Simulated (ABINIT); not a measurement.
**A GW run on TlBiSe2 (R-3m) in ABINIT, with inputs changed**

A base run on TlBiSe2 (R-3m), then changed inputs.

Main program and level: ABINIT 10.8.3; LDA and many-body steps on it, plane waves.

## Step 1: The structure

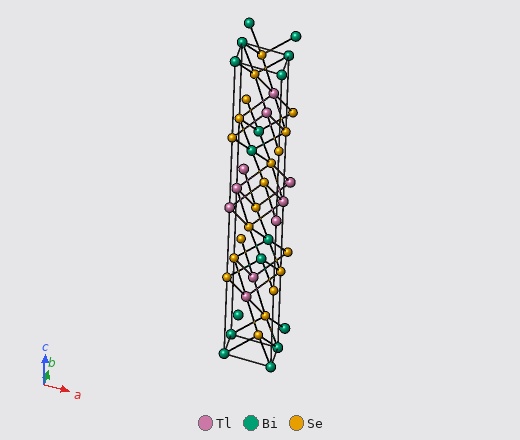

The cell as given, slightly off an axis (thallium pink, bismuth teal, selenium orange). 1×2×1 cells are drawn. This picture shows the conventional cell, with its axes. Bonds to atoms that aren't drawn are left out. Some periodic images of atoms are drawn too.

The cell and positions are those that the Materials Project relaxed with its own functionals (PBE, PBE+U or r2SCAN), kept fixed. Spin-orbit coupling is left out unless a step names it.

## Step 2: Screening, 4×4×4 mesh, 104 bands, screening to 108.8 eV

This step: ABINIT 10.8.3; RPA screening on LDA, plane waves, norm-conserving pseudopotentials.

The RPA dielectric matrix is built and inverted for each q.

File run.abi:

```
acell 3*1.0 Angstrom
rprim 
  2.141164201300 1.236201728000 7.584980690000
  -2.141164201300 1.236201728000 7.584980690000
  0.000000000000 -2.472403456000 7.584980690000
ntypat 3
znucl 81 83 34
natom 4
typat 1 2 3 3
xred 
  0.500000000000 0.500000000000 0.500000000000
  0.000000000000 0.000000000000 0.000000000000
  0.738803630000 0.738803630000 0.738803630000
  0.261196370000 0.261196370000 0.261196370000
pp_dirpath "pseudos"
pseudos "Tl.upf, Bi.upf, Se.upf"
ecut 39
ngkpt 4 4 4
nshiftk 1
shiftk 0 0 0
kptopt 1
chksymbreak 0
istwfk *1
occopt 1
irdwfk 1
optdriver 3
nband 104
ecuteps 4
inclvkb 2
awtr 1
symchi 1
indata_prefix "in"
outdata_prefix "out"
tmpdata_prefix "tmp"
```

On the command line:

```console
$ OMP_NUM_THREADS=1 mpirun -n 16 abinit run.abi > log
```

The program printed:

```text
.Version 10.8.3 of ABINIT. v10.8.2 released Aug 2026.

 Symmetries : space group R-3 m (#166); Bravais hR (rhombohedral)
[... echo of the input left out ...]
== DATASET  1 ==================================================================
-   mpi_nproc: 16, omp_nthreads: 1 (-1 if OMP is not activated)

--- !DatasetInfo
iteration_state: {dtset: 1, }
dimensions: {natom: 4, nkpt: 13, mband: 104, nsppol: 1, nspinor: 1, nspden: 1, mpw: 9478, }
cutoff_energies: {ecut:  39.0, pawecutdg:  -1.0, }
electrons: {nelect:   6.00000000E+01, charge:   0.00000000E+00, occopt:   1.00000000E+00, tsmear:   1.00000000E-02, }

 SCREENING: Calculation of the susceptibility and dielectric matrices

 Based on a program developped by R.W. Godby, V. Olevano, G. Onida, and L. Reining.
 Incorporated in ABINIT by V. Olevano, G.-M. Rignanese, and M. Torrent.
.Using double precision arithmetic ; gwpc =  8

[... cell and pseudopotentials left out ...]
--------------------------------------------------------------------------------

 ==== K-mesh for the wavefunctions ====
 Number of points in the irreducible wedge :    13
[... list of points left out ...]
 Together with 12 symmetry operations and time-reversal symmetry
 yields    64 points in the full Brillouin Zone.

 ==== Q-mesh for the screening function ====
 Number of points in the irreducible wedge :    13
[... list of points left out ...]
 Together with 12 symmetry operations and time-reversal symmetry
 yields    64 points in the full Brillouin Zone.

 setmesh: FFT mesh size selected  =    60x   60x   60
          total number of points  =       216000

 vcoul_init : cutoff-mode = AUXILIARY_FUNCTION
 q-points for optical limit:   1
     1)      0.000010    0.000020    0.000030

- screening: taking advantage of time-reversal symmetry
- Maximum band index for partially occupied states nbvw = 30
- Remaining bands to be divided among processors   nbcw = 74
- Number of bands treated by each node ~4

 Number of electrons calculated from density =   60.0000; Expected =   60.0000
 average of density, n =  0.073809
 r_s =    1.4789
 omega_plasma =   26.2066 [eV]

 calculating chi0 at frequencies [eV] :
  1    0.000000E+00    0.000000E+00
  2    0.000000E+00    2.620658E+01

--------------------------------------------------------------------------------
  q-point number  1        q = ( 0.000000, 0.000000, 0.000000) [r.l.u.]
--------------------------------------------------------------------------------
[... chi0 elements left out ...]
 For q-point:  0.000010 0.000020 0.000030
  dielectric constant = 194.2185
  dielectric constant without local fields = 219.3560

  Average fulfillment of the sum rule on Im[epsilon] for q-point    1 :     50.96  [%]
[... wings left out ...]
  q-point number  2        q = ( 0.250000, 0.000000, 0.000000) [r.l.u.]
--------------------------------------------------------------------------------
[... chi0 elements left out ...]
  Average fulfillment of the sum rule on Im[epsilon] for q-point    2 :     59.57  [%]

 [... 11 further q-points ...]
```

Run time: 13 min. Hardware: 16 MPI ranks of AMD EPYC 7R43, shared host; peak memory 28 GiB; 2.9 h of CPU time.

Numbers from this step:

- ε∞ with local fields, on this mesh, along the program's q direction: 194.2
- the same without local fields: 219.4
- plasma frequency: 26.21 eV
- plane waves in the screening matrix: 313

Local fields lower ε∞ by 11 %. The value itself is an artefact of the mesh, where one narrow direct gap carries too much weight.

## Step 3: Base

The self-energy is evaluated for the states that the input lists, and the levels follow from it, in one-shot runs by the linearised quasiparticle equation.

This step: G0W0 on LDA, plane waves, norm-conserving pseudopotentials.

Edit run.abi of step 2 so:

```diff
@@ -25,8 +25,15 @@
 irdwfk 1
-optdriver 3
+optdriver 4
 nband 104
+gwcalctyp 0
+ecutsigx 39
+symsigma 1
+nkptgw 1
+kptgw 
+  0.0000000000 0.0000000000 0.0000000000
+bdgw 
+  28 33
 ecuteps 4
-inclvkb 2
-awtr 1
-symchi 1
+irdscr 1
+ppmodel 1
 indata_prefix "in"
```

The program printed:

```text
.Version 10.8.3 of ABINIT. v10.8.2 released Aug 2026.

 Symmetries : space group R-3 m (#166); Bravais hR (rhombohedral)
[... echo of the input left out ...]
== DATASET  1 ==================================================================
-   mpi_nproc: 16, omp_nthreads: 1 (-1 if OMP is not activated)

--- !DatasetInfo
iteration_state: {dtset: 1, }
dimensions: {natom: 4, nkpt: 13, mband: 104, nsppol: 1, nspinor: 1, nspden: 1, mpw: 9478, }
cutoff_energies: {ecut:  39.0, pawecutdg:  -1.0, }
electrons: {nelect:   6.00000000E+01, charge:   0.00000000E+00, occopt:   1.00000000E+00, tsmear:   1.00000000E-02, }

 SIGMA: Calculation of the GW corrections

 Based on a program developped by R.W. Godby, V. Olevano, G. Onida, and L. Reining.
 Incorporated in ABINIT by V. Olevano, G.-M. Rignanese, and M. Torrent.
.Using double precision arithmetic ; gwpc =  8

[... cell and pseudopotentials left out ...]
--------------------------------------------------------------------------------

 ==== K-mesh for the wavefunctions ====
 Number of points in the irreducible wedge :    13
[... list of points left out ...]
 Together with 12 symmetry operations and time-reversal symmetry
 yields    64 points in the full Brillouin Zone.

 ==== Q-mesh for screening function ====
 Number of points in the irreducible wedge :    13
[... list of points left out ...]
 Together with 12 symmetry operations and time-reversal symmetry
 yields    64 points in the full Brillouin Zone.

 vcoul_init : cutoff-mode = AUXILIARY_FUNCTION
 q-points for optical limit:   1
     1)      0.000010    0.000020    0.000030
 setmesh: FFT mesh size selected  =    90x   90x   90
          total number of points  =       729000

 Number of electrons calculated from density =   60.0000; Expected =   60.0000
 average of density, n =  0.073809
 r_s =    1.4789
 omega_plasma =   26.2066 [eV]

 === KS Band Gaps ===
  >>>> For spin  1
   Minimum direct gap =   0.1041 [eV], located at k-point      :   0.0000  0.0000  0.0000
   Fundamental gap    =   0.1041 [eV], Top of valence bands at :   0.0000  0.0000  0.0000
                                       Bottom of conduction at :   0.0000  0.0000  0.0000
 SIGMA fundamental parameters:
 PLASMON POLE MODEL  1
 number of plane-waves for SigmaX                 9461
 number of plane-waves for SigmaC and W            313
 number of plane-waves for wavefunctions          9461
 number of bands                                   104
 number of independent spin polarizations            1
 number of spinorial components                      1
 number of k-points in IBZ                          13
 number of q-points in IBZ                          13
 number of symmetry operations                      12
 number of k-points in BZ                           64
 number of q-points in BZ                           64
 number of frequencies for dSigma/dE                 9
 frequency step for dSigma/dE [eV]                0.25
 number of omega for Sigma on real axis              0
 max omega for Sigma on real axis  [eV]           0.00
 zcut for avoiding poles [eV]                     0.10

 EPSILON^-1 parameters (SCR file):
 dimension of the eps^-1 matrix on file            313
 dimension of the eps^-1 matrix used               313
 number of plane-waves for wavefunctions          9461
 number of bands                                   104
 number of q-points in IBZ                          13
 number of frequencies                               2
 number of real frequencies                          1
 number of imag frequencies                          1

 matrix elements of self-energy operator (all in [eV])

 Perturbative Calculation

--- !SelfEnergy_ee
iteration_state: {dtset: 1, }
kpoint     : [   0.000,    0.000,    0.000, ]
spin       : 1
KS_gap     :    0.104
QP_gap     :    0.396
Delta_QP_KS:    0.292
data: !SigmaeeData |
     Band     E0 <VxcDFT>   SigX SigC(E0)      Z dSigC/dE  Sig(E)    E-E0       E
       28   2.412 -13.600 -16.581   2.540   0.772  -0.295 -13.941  -0.341   2.071
       29   2.412 -13.600 -16.581   2.540   0.772  -0.295 -13.941  -0.341   2.071
       30   3.655 -13.869 -15.307   1.140   0.785  -0.275 -14.103  -0.234   3.421
       31   3.759 -10.973  -8.668  -2.232   0.798  -0.253 -10.915   0.058   3.817
       32   5.277 -11.703  -8.978  -2.603   0.792  -0.263 -11.607   0.096   5.373
       33   5.277 -11.703  -8.978  -2.603   0.792  -0.263 -11.607   0.096   5.373

== END DATASET(S) ==============================================================
================================================================================

 -outvars: echo values of variables after computation  --------
           etotal      0.0000000000E+00
            nband         104
             nkpt          13
          spgroup         166
 [... the other variables as echoed above ...]

 Calculation completed.
```

Run time: 27 s. Hardware: 16 MPI ranks; peak memory 14 GiB.

This step gave:

- G0W0 gap on the points computed: 0.3960 eV
- starting gap on the mesh: 0.1039 eV
- k of the valence top: 0, 0, 0
- k of the conduction bottom: 0, 0, 0
- Z at the valence top: 0.785
- Z at the conduction bottom: 0.798
- least direct G0W0 gap on the computed points: 0.3960 eV

The gap on the mesh goes from 0.10 eV to 0.40 eV, a correction of +0.29 eV.

## Step 4: Smaller part of the screening matrix

Edit run.abi of step 3 so:

```diff
@@ -35,3 +35,3 @@
   28 33
-ecuteps 4
+ecuteps 2
 irdscr 1
```

The program printed:

```text
.Version 10.8.3 of ABINIT. v10.8.2 released Aug 2026.

 Symmetries : space group R-3 m (#166); Bravais hR (rhombohedral)
[... echo of the input left out ...]
== DATASET  1 ==================================================================
-   mpi_nproc: 16, omp_nthreads: 1 (-1 if OMP is not activated)

--- !DatasetInfo
iteration_state: {dtset: 1, }
dimensions: {natom: 4, nkpt: 13, mband: 104, nsppol: 1, nspinor: 1, nspden: 1, mpw: 9478, }
cutoff_energies: {ecut:  39.0, pawecutdg:  -1.0, }
electrons: {nelect:   6.00000000E+01, charge:   0.00000000E+00, occopt:   1.00000000E+00, tsmear:   1.00000000E-02, }

 SIGMA: Calculation of the GW corrections

 Based on a program developped by R.W. Godby, V. Olevano, G. Onida, and L. Reining.
 Incorporated in ABINIT by V. Olevano, G.-M. Rignanese, and M. Torrent.
.Using double precision arithmetic ; gwpc =  8

[... cell and pseudopotentials left out ...]
--------------------------------------------------------------------------------

 ==== K-mesh for the wavefunctions ====
 Number of points in the irreducible wedge :    13
[... list of points left out ...]
 Together with 12 symmetry operations and time-reversal symmetry
 yields    64 points in the full Brillouin Zone.

 ==== Q-mesh for screening function ====
 Number of points in the irreducible wedge :    13
[... list of points left out ...]
 Together with 12 symmetry operations and time-reversal symmetry
 yields    64 points in the full Brillouin Zone.

 vcoul_init : cutoff-mode = AUXILIARY_FUNCTION
 q-points for optical limit:   1
     1)      0.000010    0.000020    0.000030
 setmesh: FFT mesh size selected  =    90x   90x   90
          total number of points  =       729000

 Number of electrons calculated from density =   60.0000; Expected =   60.0000
[...]
number of k-points in BZ                           64
 number of q-points in BZ                           64
 number of frequencies for dSigma/dE                 9
 frequency step for dSigma/dE [eV]                0.25
 number of omega for Sigma on real axis              0
 max omega for Sigma on real axis  [eV]           0.00
 zcut for avoiding poles [eV]                     0.10

 EPSILON^-1 parameters (SCR file):
 dimension of the eps^-1 matrix on file            313
 dimension of the eps^-1 matrix used               111
 number of plane-waves for wavefunctions          9461
 number of bands                                   104
 number of q-points in IBZ                          13
 number of frequencies                               2
 number of real frequencies                          1
 number of imag frequencies                          1

 matrix elements of self-energy operator (all in [eV])

 Perturbative Calculation

--- !SelfEnergy_ee
iteration_state: {dtset: 1, }
kpoint     : [   0.000,    0.000,    0.000, ]
spin       : 1
KS_gap     :    0.104
QP_gap     :    0.372
Delta_QP_KS:    0.268
data: !SigmaeeData |
     Band     E0 <VxcDFT>   SigX SigC(E0)      Z dSigC/dE  Sig(E)    E-E0       E
       28   2.412 -13.600 -16.581   2.533   0.777  -0.287 -13.948  -0.348   2.065
       29   2.412 -13.600 -16.581   2.533   0.777  -0.287 -13.948  -0.348   2.065
       30   3.655 -13.869 -15.307   1.142   0.789  -0.267 -14.103  -0.234   3.421
       31   3.759 -10.973  -8.668  -2.261   0.800  -0.250 -10.938   0.035   3.794
       32   5.277 -11.703  -8.978  -2.618   0.794  -0.260 -11.618   0.085   5.362
       33   5.277 -11.703  -8.978  -2.618   0.794  -0.260 -11.618   0.085   5.362

== END DATASET(S) ==============================================================
================================================================================

 -outvars: echo values of variables after computation  --------
           etotal      0.0000000000E+00
            nband         104
             nkpt          13
          spgroup         166
 [... the other variables as echoed above ...]

 Calculation completed.
```

Run time: 24 s. Hardware: 16 MPI ranks; peak memory 13 GiB.

This step gave:

* G0W0 gap on the points computed: 0.3730 eV
* starting gap on the mesh: 0.1039 eV
* k of the valence top: 0, 0, 0
* k of the conduction bottom: 0, 0, 0
* Z at the valence top: 0.789
* Z at the conduction bottom: 0.8
* least direct G0W0 gap on the computed points: 0.3730 eV

## Step 5: No symmetry in the self-energy

Edit run.abi of step 4 so:

```diff
@@ -29,3 +29,3 @@
 ecutsigx 39
-symsigma 1
+symsigma 0
 nkptgw 1
@@ -35,3 +35,3 @@
   28 33
-ecuteps 2
+ecuteps 4
 irdscr 1
```

The program printed:

```text
.Version 10.8.3 of ABINIT. v10.8.2 released Aug 2026.

 Symmetries : space group R-3 m (#166); Bravais hR (rhombohedral)
[... echo of the input left out ...]
== DATASET  1 ==================================================================
-   mpi_nproc: 16, omp_nthreads: 1 (-1 if OMP is not activated)

--- !DatasetInfo
iteration_state: {dtset: 1, }
dimensions: {natom: 4, nkpt: 13, mband: 104, nsppol: 1, nspinor: 1, nspden: 1, mpw: 9478, }
cutoff_energies: {ecut:  39.0, pawecutdg:  -1.0, }
[...]
31   3.759 -10.973  -8.668  -2.232   0.798  -0.253 -10.915   0.058   3.817
       32   5.277 -11.703  -8.978  -2.603   0.792  -0.263 -11.607   0.096   5.373
       33   5.277 -11.703  -8.978  -2.603   0.792  -0.263 -11.607   0.096   5.373

== END DATASET(S) ==============================================================
================================================================================

 -outvars: echo values of variables after computation  --------
           etotal      0.0000000000E+00
            nband         104
             nkpt          13
          spgroup         166
 [... the other variables as echoed above ...]

 Calculation completed.
```

Run time: 1.9 min. Hardware: 16 MPI ranks; peak memory 14 GiB; 26 min of CPU time.

This step gave:

```
G0W0 gap on the points computed              : 0.3960 eV
starting gap on the mesh                     : 0.1039 eV
k of the valence top                         : 0, 0, 0
k of the conduction bottom                   : 0, 0, 0
least direct G0W0 gap on the computed points : 0.3960 eV
```

Against G0W0 in ABINIT (4×4×4 mesh, 104 bands, screening to 108.8 eV, Godby-Needs plasmon pole), the gap moves by +0.000 eV.

(Part 1 of 2 ends here.)

[Paths, hosts, dates, memory and timing lines, banners, echoed tables and standing remarks are left out of the program output.]

[Logs are printed without paths, hosts, clocks, repeated set-up lines and the standing remarks that a program may print on its own settings, such as how far it seeks lower states.]

[Runs of the session that timed out or met a known fault of the program may be left out.]

[Hosts, paths, dates, database ids (printed as entryN), source tags and the programs' standing remarks are cut or masked in the printed files.]

[G0W0 gaps are taken among the corrected bands and points alone; a level outside them can change the order at an edge.]

[Where the unnamed code stands beside ABINIT at settings called matched, ABINIT's density can come from a denser mesh and the files from another edition; pairs whose starting gaps differed by over 0.03 eV were left out, so agreement reads better than it is.]
